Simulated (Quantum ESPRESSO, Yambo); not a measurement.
Related calculations, starting from SiC (F-43m).

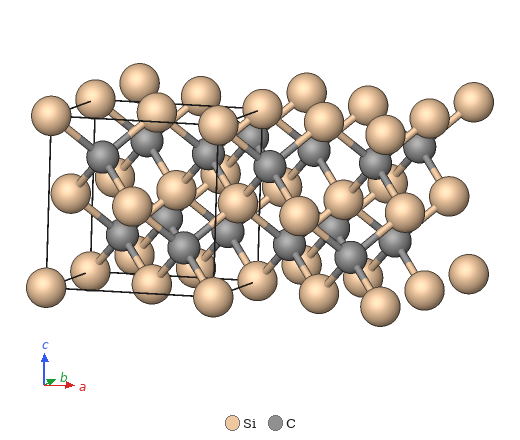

The structure (silicon light orange, carbon grey). Bonds to atoms that aren't drawn are left out. 2×2×1 conventional cells are drawn. Some periodic images of atoms are drawn too.

Symmetry: F-43m, No. 216, cubic system. Conventional cell: a = 4.358 Å, b = 4.358 Å, c = 4.358 Å, α = 90.00°, β = 90.00°, γ = 90.00°. Si has 4 C at 1.89 Å nearest. Nearest to C lie 4 Si at 1.89 Å. Farther neighbours are not listed.

```
Si C
1.0
     0.00000    2.17900    2.17900
     2.17900    0.00000    2.17900
     2.17900    2.17900    0.00000
Si C
1 1
Direct
  0.00000 0.00000 0.00000
  0.25000 0.25000 0.25000
```

The cell and positions come from the Crystallography Open Database and are kept as given unless a step says otherwise.

G0W0 on PBE (4×4×4 mesh, Godby-Needs plasmon pole) with the screening cutoff raised and the other setting held. Program: Yambo 5.3.0.

```
                            run  1000 × cutoff^(−3/2) (eV^(−3/2))  G0W0 gap (eV)
65 bands, screening to 442.2 eV                            0.1075          2.034
65 bands, screening to 285.7 eV                            0.2071          2.031
65 bands, screening to 142.9 eV                            0.5854          1.993
 65 bands, screening to 88.4 eV                             1.203          1.901
```

Q: Fit the values against 1000 × cutoff^(−3/2) by a straight line and predict the withheld run, 65 bands, screening to 353.7 eV (1000 × cutoff^(−3/2) = 0.1503). How good is the prediction?

Least squares: the means are x = 0.5258 and y = 1.990 eV; Σ(x − x̄)(y − ȳ) = -0.09128 and Σ(x − x̄)² = 0.7389, so the slope is -0.1235.

G0W0: 2.055 −0.1235 x eV, with an r.m.s. residual of 0.007 eV. It predicts 2.036 eV; the run gave 2.032 eV, a miss of −0.004 eV, 3 % of the range of the series. The prediction is good.

With all rows in place the slope between neighbours lies between -0.1478 and -0.02647, so the series is no line and its intercept is not to be trusted; the two rows nearest to it give 2.038 eV.

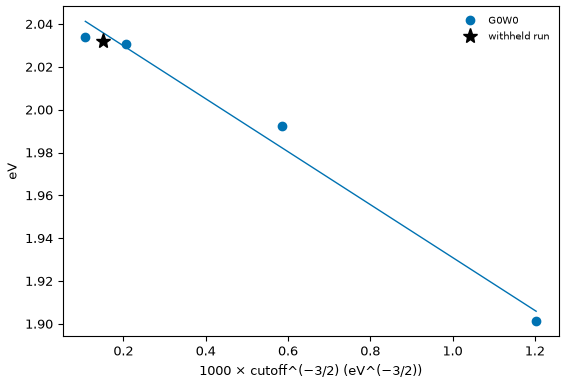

The fit and the withheld run.

Bands and cutoff are coupled, so one setting never gives the basis limit.

Limits: not at the basis limit; coarse k mesh.

Measured cost of this study's runs, whether or not they are used above (PBE, SiC, 2 atoms, cutoff 74 Ry), all on 4 MPI ranks of Arm Neoverse V1, shared host:

| program | run | k-mesh | bands | wall time |
| --- | --- | --- | --- | --- |
| Quantum ESPRESSO's pw.x | SCF | 8×8×8 | – | 2.2 s |
| Quantum ESPRESSO's pw.x | states at fixed density | 4×4×4 | 248 | 9.5 s |

Each time is that of one step. Some steps read the files of earlier runs, which need not all be listed here.

[Paths, hosts, dates, memory and timing lines, banners, echoed tables and standing remarks are left out of the program output.]

[Logs are printed without paths, hosts, clocks, repeated set-up lines and the standing remarks that a program may print on its own settings, such as how far it seeks lower states.]

[Runs of the session that timed out or met a known fault of the program may be left out.]

[Hosts, paths, dates, database ids (printed as entryN), source tags and the programs' standing remarks are cut or masked in the printed files.]

[This study's Quantum ESPRESSO runs used version 7.5.]
